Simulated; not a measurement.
# 7Li NMR of paramagnetic LiMnPO4

How far does Mn shift the 7Li, 31P and 17O resonances of LiMnPO4 at 298 K?

Calculated with an electronic-structure code; DFT, PBEsol+U, plane-wave PAW, default files (PAW set soft_2), collinear spin, scalar-relativistic.

## Step 1: The structure

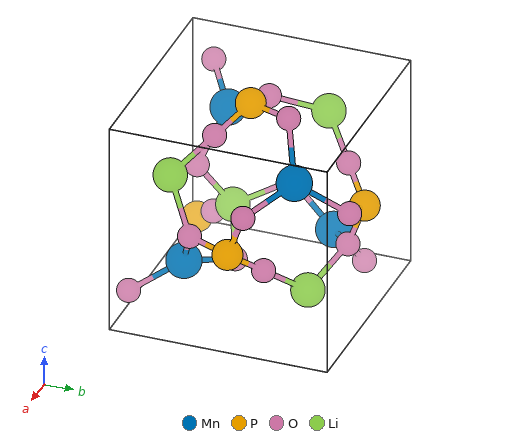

The cell as given, from a free direction (manganese blue, phosphorus orange, oxygen pink, lithium green).

The cell is a computed entry of the Materials Project; it need not be the form that is stable at ambient conditions. The atoms were relaxed beforehand at this level of theory at fixed cell, with all moments parallel.

## Step 2: The ferromagnetic state

The hyperfine field is read from the state with all Mn moments parallel, which stands for the saturated paramagnet. A Hubbard U holds the open shell closer to the ion than the plain functional does, which changes how much spin reaches the ligands.

input.yaml reads:

```yaml
crystal:
  lattice:
    - [7.2678936667, 0.0, 0.0]
    - [0.0, 7.2678936667, 0.0]
    - [0.0, 0.0, 7.2678936667]
  atoms:
    - { symbol: Mn, position: [0.7444670863, 0.2444670863, 0.2555329137], spin: 5.0 }
    - { symbol: Mn, position: [0.7555329137, 0.7555329137, 0.7555329137], spin: 5.0 }
    - { symbol: Mn, position: [0.2444670863, 0.2555329137, 0.7444670863], spin: 5.0 }
    - { symbol: Mn, position: [0.2555329137, 0.7444670863, 0.2444670863], spin: 5.0 }
    - { symbol: P, position: [0.5306389214, 0.4693610786, 0.9693610786] }
    - { symbol: P, position: [0.4693610786, 0.9693610786, 0.5306389214] }
    - { symbol: P, position: [0.9693610786, 0.5306389214, 0.4693610786] }
    - { symbol: P, position: [0.0306389214, 0.0306389214, 0.0306389214] }
    - { symbol: O, position: [0.0225858172, 0.1047263666, 0.8280503283] }
    - { symbol: O, position: [0.8493862994, 0.6506137006, 0.3493862994] }
    - { symbol: O, position: [0.8280503283, 0.0225858172, 0.1047263666] }
    - { symbol: O, position: [0.8952736334, 0.3280503283, 0.4774141828] }
    - { symbol: O, position: [0.6047263666, 0.6719496717, 0.9774141828] }
    - { symbol: O, position: [0.6719496717, 0.9774141828, 0.6047263666] }
    - { symbol: O, position: [0.6506137006, 0.3493862994, 0.8493862994] }
    - { symbol: O, position: [0.4774141828, 0.8952736334, 0.3280503283] }
    - { symbol: O, position: [0.5225858172, 0.3952736334, 0.1719496717] }
    - { symbol: O, position: [0.3493862994, 0.8493862994, 0.6506137006] }
    - { symbol: O, position: [0.3280503283, 0.4774141828, 0.8952736334] }
    - { symbol: O, position: [0.3952736334, 0.1719496717, 0.5225858172] }
    - { symbol: O, position: [0.1047263666, 0.8280503283, 0.0225858172] }
    - { symbol: O, position: [0.1719496717, 0.5225858172, 0.3952736334] }
    - { symbol: O, position: [0.1506137006, 0.1506137006, 0.1506137006] }
    - { symbol: O, position: [0.9774141828, 0.6047263666, 0.6719496717] }
    - { symbol: Li, position: [0.7976957027, 0.2023042973, 0.7023042973] }
    - { symbol: Li, position: [0.7023042973, 0.7976957027, 0.2023042973] }
    - { symbol: Li, position: [0.2976957027, 0.2976957027, 0.2976957027] }
    - { symbol: Li, position: [0.2023042973, 0.7023042973, 0.7976957027] }
magnetization:
  spin_polarized: true
kpoints:
  mp_grid: { grid: [3, 3, 3] }
scf:
  lower_state_search: "off"
  occupations: { method: fermi_dirac, width: 0.02 }
hamiltonian:
  xc: pbesol
  hubbard: [{ species: Mn, l: d, u_eff: 3.9 }]
output:
  efg:
    contact_densities: true
    quadrupole_moments_barn: { Mn: 0.33, O: -0.02558, Li: -0.0401 }
  forces: false
  write_density: true
  write_potential: true
  elf: true
  volumetric_format: npy
```

Started as:

```console
$ dft run input.yaml --threads 4 --pin off --max-ram 16384MiB --backend cpu --events-out ev --progress --plain --runs-dir out
```

Numbers of over 12 decimals in the logs are rounded to 6 here.

Output:

```text
[a pick of lines, long numbers rounded; other set-up, energy and force rows are left out]
Functional definition: PBEsol
Crystal: 28 atoms, lattice volume = 383.907 Å³
Basis set: ecut = 420 eV, 7497 PW (Γ)
Symmetry: 12 space group operations
Magnetic group: BNS 198.9 (UNI 1511), of the structure as read, at distance tolerance 7.3e-5 Å
k-points: 4 of 27 (time reversal used)
Functional: x = pbesol(κ = 0.804, μ = 0.123457), c = pbesol(β = 0.046)
SCF iter   1: F=—  HF=-28261.267885 eV  |F-HF|=—  |Δ(HF+E_count)|=         —  Δρ=2.65e-1 (↑9.06e-2 ↓2.65e-1)  dr2=5.32e2  dr2_m=3.38e1  M=8.275 μB ∫|m|=10.696 μB  β_m=0.30  ethr=3.10e-3  ⟨swp⟩=7.0  Hψ=4767  notcnv=0  defer=29
preconditioner: auto → Kerker (q_TF=auto, 2.422 Å⁻¹)  [metal: Δε(μ)=0.021 eV  Ē_g=13.781 eV  σ=0.020 eV  W_gap=0.25  n_scr=80 (ndim 8)  ℏωp=23.1 eV  f_vac=0.074  D(μ)=55.95/eV (n_scr^D=894)]
SCF iter   2: F=—  HF=-28242.067298 eV  |F-HF|=—  |Δ(HF+E_count)|=    1.92e1  Δρ=5.46e-2 (↑5.46e-2 ↓4.99e-2)  dr2=3.31e1  dr2_m=2.72e-1  M=20.000 μB ∫|m|=20.026 μB  β_m=0.30  ethr=3.10e-3  ⟨swp⟩=5.1  Hψ=2591  notcnv=0  defer=178
preconditioner: auto → Resta (q_TF=auto, 2.422 Å⁻¹)  ε∞=3.4  [insulator: Δε(μ)=3.535 eV  Ē_g=14.859 eV  σ=0.020 eV  W_gap=1.00  n_scr=80 (ndim 8)  ℏωp=23.1 eV  f_vac=0.070  D(μ)=0.00/eV (n_scr^D=0)  ε∞_Penn≈3.4]
SCF iter   3: F=—  HF=-28234.950349 eV  |F-HF|=—  |Δ(HF+E_count)|=    7.12e0  Δρ=2.76e-2 (↑2.70e-2 ↓2.76e-2)  dr2=9.10e0  dr2_m=1.42e-1  M=20.000 μB ∫|m|=20.026 μB  β_m=0.30  ethr=3.10e-3  ⟨swp⟩=3.0  Hψ=2157  notcnv=0  defer=182
SCF iter   4: F=—  HF=-28233.594172 eV  |F-HF|=—  |Δ(HF+E_count)|=    1.36e0  Δρ=1.69e-2 (↑1.47e-2 ↓1.69e-2)  dr2=2.73e0  dr2_m=1.12e-1  M=20.000 μB ∫|m|=20.030 μB  β_m=0.46  ethr=3.10e-3  ⟨swp⟩=3.2  Hψ=1875  notcnv=0  defer=182
SCF iter   5: F=—  HF=-28233.778975 eV  |F-HF|=—  |Δ(HF+E_count)|=   1.85e-1  Δρ=6.98e-3 (↑5.89e-3 ↓6.98e-3)  dr2=4.70e-1  dr2_m=2.01e-2  M=20.000 μB ∫|m|=20.052 μB  β_m=0.64  ethr=1.45e-3  ⟨swp⟩=3.5  Hψ=1861  notcnv=0  defer=182
SCF iter   6: F=—  HF=-28233.942246 eV  |F-HF|=—  |Δ(HF+E_count)|=   1.63e-1  Δρ=1.43e-3 (↑1.43e-3 ↓1.03e-3)  dr2=3.24e-2  dr2_m=9.22e-4  M=20.000 μB ∫|m|=20.079 μB  β_m=0.82  ethr=2.50e-4  ⟨swp⟩=3.2  Hψ=1929  notcnv=0  defer=182
SCF iter   7: F=—  HF=-28233.964693 eV  |F-HF|=—  |Δ(HF+E_count)|=   2.24e-2  Δρ=6.56e-4 (↑6.56e-4 ↓3.99e-4)  dr2=4.91e-3  dr2_m=1.15e-4  M=20.000 μB ∫|m|=20.081 μB  β_m=0.91  ethr=1.73e-5  ⟨swp⟩=4.1  Hψ=1777  notcnv=0  defer=182
SCF iter   8: F=—  HF=-28233.971006 eV  |F-HF|=—  |Δ(HF+E_count)|=   6.31e-3  Δρ=5.31e-4 (↑5.31e-4 ↓3.13e-4)  dr2=1.94e-3  dr2_m=1.25e-4  M=20.000 μB ∫|m|=20.082 μB  β_m=0.81  ethr=2.61e-6  ⟨swp⟩=2.8  Hψ=1909  notcnv=0  defer=182
SCF iter   9: F=—  HF=-28233.972539 eV  |F-HF|=—  |Δ(HF+E_count)|=   1.53e-3  Δρ=1.25e-4 (↑1.17e-4 ↓1.25e-4)  dr2=2.08e-4  dr2_m=2.89e-6  M=20.000 μB ∫|m|=20.082 μB  β_m=0.84  ethr=1.03e-6  ⟨swp⟩=3.0  Hψ=1849  notcnv=0  defer=182
SCF iter  10: F=—  HF=-28233.972874 eV  |F-HF|=—  |Δ(HF+E_count)|=   3.35e-4  Δρ=8.55e-5 (↑8.55e-5 ↓7.96e-5)  dr2=8.36e-5  dr2_m=1.58e-7  M=20.000 μB ∫|m|=20.082 μB  β_m=0.73  ethr=1.11e-7  ⟨swp⟩=2.9  Hψ=1665  notcnv=0  defer=182
SCF iter  11: F=—  HF=-28233.971932 eV  |F-HF|=—  |Δ(HF+E_count)|=   9.42e-4  Δρ=1.92e-5 (↑1.92e-5 ↓1.69e-5)  dr2=6.06e-6  dr2_m=6.80e-8  M=20.000 μB ∫|m|=20.082 μB  β_m=0.87  ethr=4.45e-8  ⟨swp⟩=2.1  Hψ=1496  notcnv=0  defer=182
SCF iter  12: F=—  HF=-28233.971956 eV  |F-HF|=—  |Δ(HF+E_count)|=   2.42e-5  Δρ=5.79e-6 (↑5.79e-6 ↓3.19e-6)  dr2=2.71e-7  dr2_m=2.47e-8  M=20.000 μB ∫|m|=20.082 μB  β_m=0.93  ethr=3.22e-9  ⟨swp⟩=3.0  Hψ=1412  notcnv=0  defer=182
SCF iter  13: F=-28233.971957 eV  HF=-28233.971957 eV  |F-HF|=3.45e-9  |Δ(HF+E_count)|=   1.01e-6  Δρ=2.09e-6 (↑2.09e-6 ↓9.62e-7)  dr2=2.39e-8  dr2_m=1.80e-9  M=20.000 μB ∫|m|=20.082 μB  ethr=5.32e-11  ⟨swp⟩=15.0  Hψ=5585  notcnv=0
SCF 1 converged in 13 iterations: F = -28233.971957 eV  dr2 = 2.39e-8
SCF converged after 13 iterations
Magnetization: 20.0000 μB (104.0000 up, 84.0000 down)
Absolute magnetization: 20.0856 μB (∫|ρ↑−ρ↓|, with the PAW one-centre terms)
Per-site moments (μB) at R_I (Å): [(4.078166, 0.842435), (4.078166, 0.842435), (4.078166, 0.842435), (4.078166, 0.842435), (0.00398647, 0.622993), (0.00398647, 0.622993), (0.00398647, 0.622993), (0.00398647, 0.622993), (0.016963, 0.647152), (0.011860, 0.622993), (0.016963, 0.647152), (0.016963, 0.647152), (0.016963, 0.647152), (0.016963, 0.647152), (0.011860, 0.622993), (0.016963, 0.647152), (0.016963, 0.647152), (0.011860, 0.622993), (0.016963, 0.647152), (0.016963, 0.647152), (0.016963, 0.647152), (0.016963, 0.647152), (0.011860, 0.622993), (0.016963, 0.647152), (0.000335854, 0.763753), (0.000335854, 0.763753), (0.000335854, 0.763753), (0.000335854, 0.763753)]
Free energy (F): -28233.971957 eV
Fermi energy:    4.862777 eV
--- PAW observables at the nuclei: V_zz in 10²¹ V/m², potentials from the cell's mean, atoms counted from 1 ---
  atom   1  Mn V_zz =   +13.332058   η = 0.0000   by run symmetry: allowed   C_q = +106.3814 MHz
            electrostatic potential = -3023.004076 V   contact ρ = 87576.676070 e/Å³   contact ρ_s (e/Å³): all electrons -2.220641, valence +7.619301
[...]
electrostatic potential = -619.344536 V   contact ρ = 2143.026497 e/Å³   contact ρ_s (e/Å³): all electrons +0.060968, valence +0.085619
  atom  11  O  V_zz =    +8.470827   η = 0.5446   by run symmetry: allowed   C_q = -5.2394 MHz
            electrostatic potential = -618.498572 V   contact ρ = 2142.419998 e/Å³   contact ρ_s (e/Å³): all electrons +0.204207, valence +0.235802
  atom  12  O  V_zz =    +8.470827   η = 0.5446   by run symmetry: allowed   C_q = -5.2394 MHz
            electrostatic potential = -618.498572 V   contact ρ = 2142.419998 e/Å³   contact ρ_s (e/Å³): all electrons +0.204207, valence +0.235802
  atom  13  O  V_zz =    +8.470827   η = 0.5446   by run symmetry: allowed   C_q = -5.2394 MHz
            electrostatic potential = -618.498572 V   contact ρ = 2142.419998 e/Å³   contact ρ_s (e/Å³): all electrons +0.204207, valence +0.235802
  atom  14  O  V_zz =    +8.470827   η = 0.5446   by run symmetry: allowed   C_q = -5.2394 MHz
            electrostatic potential = -618.498572 V   contact ρ = 2142.419998 e/Å³   contact ρ_s (e/Å³): all electrons +0.204207, valence +0.235802
  atom  15  O  V_zz =    +7.431809   η = 0.0000   by run symmetry: allowed   C_q = -4.5967 MHz
            electrostatic potential = -619.344536 V   contact ρ = 2143.026497 e/Å³   contact ρ_s (e/Å³): all electrons +0.060968, valence +0.085619
  atom  16  O  V_zz =    +8.470827   η = 0.5446   by run symmetry: allowed   C_q = -5.2394 MHz
            electrostatic potential = -618.498572 V   contact ρ = 2142.419998 e/Å³   contact ρ_s (e/Å³): all electrons +0.204207, valence +0.235802
  atom  17  O  V_zz =    +8.470827   η = 0.5446   by run symmetry: allowed   C_q = -5.2394 MHz
            electrostatic potential = -618.498572 V   contact ρ = 2142.419998 e/Å³   contact ρ_s (e/Å³): all electrons +0.204207, valence +0.235802
  atom  18  O  V_zz =    +7.431809   η = 0.0000   by run symmetry: allowed   C_q = -4.5967 MHz
            electrostatic potential = -619.344536 V   contact ρ = 2143.026497 e/Å³   contact ρ_s (e/Å³): all electrons +0.060968, valence +0.085619
  atom  19  O  V_zz =    +8.470827   η = 0.5446   by run symmetry: allowed   C_q = -5.2394 MHz
            electrostatic potential = -618.498572 V   contact ρ = 2142.419998 e/Å³   contact ρ_s (e/Å³): all electrons +0.204207, valence +0.235802
  atom  20  O  V_zz =    +8.470827   η = 0.5446   by run symmetry: allowed   C_q = -5.2394 MHz
            electrostatic potential = -618.498572 V   contact ρ = 2142.419998 e/Å³   contact ρ_s (e/Å³): all electrons +0.204207, valence +0.235802
  atom  21  O  V_zz =    +8.470827   η = 0.5446   by run symmetry: allowed   C_q = -5.2394 MHz
            electrostatic potential = -618.498572 V   contact ρ = 2142.419998 e/Å³   contact ρ_s (e/Å³): all electrons +0.204207, valence +0.235802
  atom  22  O  V_zz =    +8.470827   η = 0.5446   by run symmetry: allowed   C_q = -5.2394 MHz
            electrostatic potential = -618.498572 V   contact ρ = 2142.419998 e/Å³   contact ρ_s (e/Å³): all electrons +0.204207, valence +0.235802
  atom  23  O  V_zz =    +7.431809   η = 0.0000   by run symmetry: allowed   C_q = -4.5967 MHz
            electrostatic potential = -619.344536 V   contact ρ = 2143.026497 e/Å³   contact ρ_s (e/Å³): all electrons +0.060968, valence +0.085619
  atom  24  O  V_zz =    +8.470827   η = 0.5446   by run symmetry: allowed   C_q = -5.2394 MHz
            electrostatic potential = -618.498572 V   contact ρ = 2142.419998 e/Å³   contact ρ_s (e/Å³): all electrons +0.204207, valence +0.235802
  atom  25  Li V_zz =    -0.085811   η = 0.0000   by run symmetry: allowed   C_q = +0.0832 MHz
            electrostatic potential = -167.510962 V   contact ρ = 93.015672 e/Å³   contact ρ_s (e/Å³): all electrons +0.000992, valence +0.001022
  atom  26  Li V_zz =    -0.085811   η = 0.0000   by run symmetry: allowed   C_q = +0.0832 MHz
            electrostatic potential = -167.510962 V   contact ρ = 93.015672 e/Å³   contact ρ_s (e/Å³): all electrons +0.000992, valence +0.001022
  atom  27  Li V_zz =    -0.085811   η = 0.0000   by run symmetry: allowed   C_q = +0.0832 MHz
            electrostatic potential = -167.510962 V   contact ρ = 93.015672 e/Å³   contact ρ_s (e/Å³): all electrons +0.000992, valence +0.001022
  atom  28  Li V_zz =    -0.085811   η = 0.0000   by run symmetry: allowed   C_q = +0.0832 MHz
            electrostatic potential = -167.510962 V   contact ρ = 93.015672 e/Å³   contact ρ_s (e/Å³): all electrons +0.000992, valence +0.001022
--- Band table (eV; the first three rows and the last of 8) ---
  k-point 0 ↑: bands = ["-76.9600", "-76.9600", "-76.9600", "-76.9600", "-46.0252", "-46.0252", "-46.0252", "-46.0252", "-45.7377", "-45.7377", "-45.7377", "-45.7377", "-45.7377", "-45.7377", "-45.7377", "-45.7377", "-38.5681", "-38.5681", "-38.5681", "-38.5680", "-16.9764", "-16.8662", "-16.8662", "-16.8662", "-14.5783", "-14.5783", "-14.5783", "-14.5028", "-14.5028", "-14.5028", "-14.4922", "-14.4922", "-14.0970",  [...]
  k-point 1 ↑: bands = ["-76.9600", "-76.9600", "-76.9600", "-76.9600", "-46.0252", "-46.0252", "-46.0252", "-46.0252", "-45.7377", "-45.7377", "-45.7377", "-45.7377", "-45.7377", "-45.7377", "-45.7377", "-45.7377", "-38.5681", "-38.5681", "-38.5680", "-38.5680", "-16.9508", "-16.8977", "-16.8653", "-16.8634", "-14.5821", "-14.5732", "-14.5417", "-14.5283", "-14.5248", "-14.4979", "-14.4885", "-14.4876", "-14.1103",  [...]
  k-point 2 ↑: bands = ["-76.9600", "-76.9600", "-76.9600", "-76.9600", "-46.0252", "-46.0252", "-46.0252", "-46.0252", "-45.7377", "-45.7377", "-45.7377", "-45.7377", "-45.7377", "-45.7377", "-45.7377", "-45.7377", "-38.5680", "-38.5680", "-38.5680", "-38.5680", "-16.9314", "-16.8975", "-16.8789", "-16.8703", "-14.5781", "-14.5733", "-14.5478", "-14.5403", "-14.5164", "-14.4952", "-14.4899", "-14.4835", "-14.1096",  [...]
  k-point 3 ↓: bands = ["-71.9844", "-71.9844", "-71.9844", "-71.9844", "-41.1542", "-41.1542", "-41.1542", "-41.1542", "-40.8359", "-40.8359", "-40.8358", "-40.8358", "-40.8358", "-40.8358", "-40.8358", "-40.8358", "-38.5675", "-38.5674", "-38.5674", "-38.5674", "-16.8594", "-16.8352", "-16.8247", "-16.8184", "-14.4971", "-14.4951", "-14.4779", "-14.4715", "-14.4123", "-14.4011", "-14.3967", "-14.3914", "-14.0665",  [...]
Occupation matrices written to <dir>
```

Run time: 29 s. Hardware: 4 threads of Arm Neoverse V1, shared host; peak memory 1.4 GiB.

The cell holds 20.00 μB on 4 Mn, so S = 2.50. The contact field is B = (2μ₀/3) μB ρ_s, 7.769 T for 1 e/Å³, and A_iso = γB/(2πS) sums over all ions. The valence part leaves out the polarisation of the shells that the files keep in the core (H has none; for Li and Na most or all inner electrons count as valence):

```
site  atom  atoms in cell                     links to Mn  field (T)  valence part (T)  A_iso (MHz)
  Li    25              4  3 Mn through links of 109° (3)    0.00771           0.00794       0.0510
   P     5              4  3 Mn through links of 116° (3)       2.11              2.07         14.6
O(1)     9             12        bonded to 1 Mn at 2.04 Å       1.59              1.83        -3.66
O(2)    10              4            nearest Mn at 3.12 Å      0.474             0.665        -1.09
```

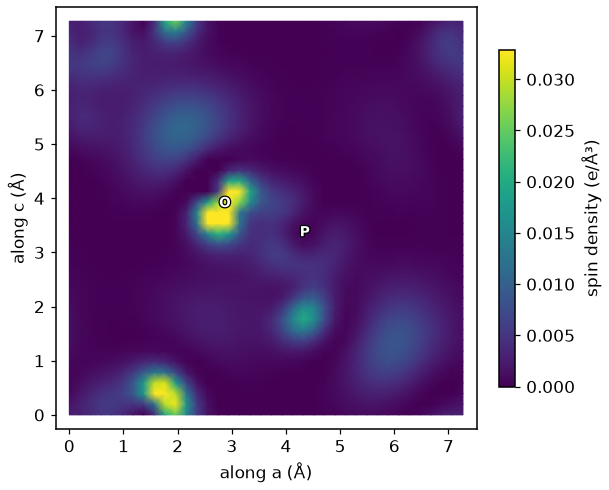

Spin density in the ac plane at fractional y = 0.023, with atoms of P and O within 0.2 Å of it. The map starts off the cell's origin, so that atoms lie inside it.

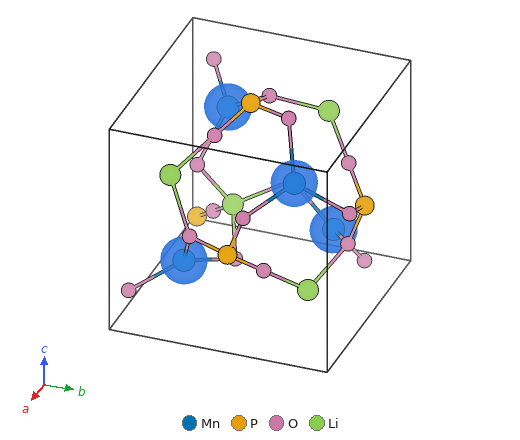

Surface of spin density = 0.59 e/Å³, which holds about 70 % of the integral of its size.

(Part 1 of 2 ends here.)

[Logs are printed without paths, hosts, clocks, repeated set-up lines and the standing remarks that a program may print on its own settings, such as how far it seeks lower states.]

[Hosts, paths, dates, database ids (printed as entryN), source tags and the programs' standing remarks are cut or masked in the printed files.]
